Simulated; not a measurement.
# How the atoms sit in P₄S₇

P₄S₇ (space group P2₁/c, No. 14), a = 6.889 Å, b = 16.999 Å, c = 10.809 Å and β = 122.7°. The picture shows the structure after relaxing cell and atoms with PBEsol.

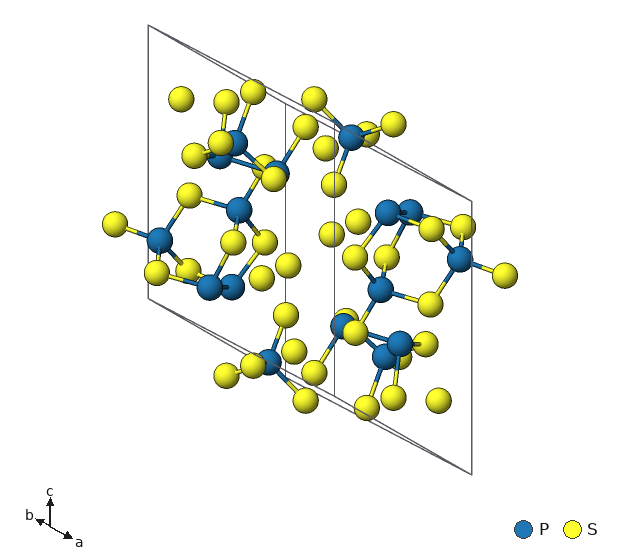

Thin lines mark the conventional cell. Atoms beyond the cell are drawn where they complete the neighbours of those inside.

Of the 16 P atoms in the cell, 8 have two S and one P neighbours, 2.13–2.35 Å away. The other 8 have four S neighbours, 1.93–2.12 Å away, at the corners of a distorted tetrahedron. The bonds drawn end within small groups of atoms, which aren't bound to one another.

The conventional cell holds 4 formula units in 1065.6 Å³, which makes a density of 2.17 g/cm³. Whether P₄S₇ takes this structure at room conditions isn't tested here.

Measured cost: 12 min on 4 threads of Intel Xeon Platinum 8488C (Sapphire Rapids), shared host (cell relaxation, PBEsol, P4S7, 44 atoms, k-mesh 5×2×3, cutoff 420 eV).
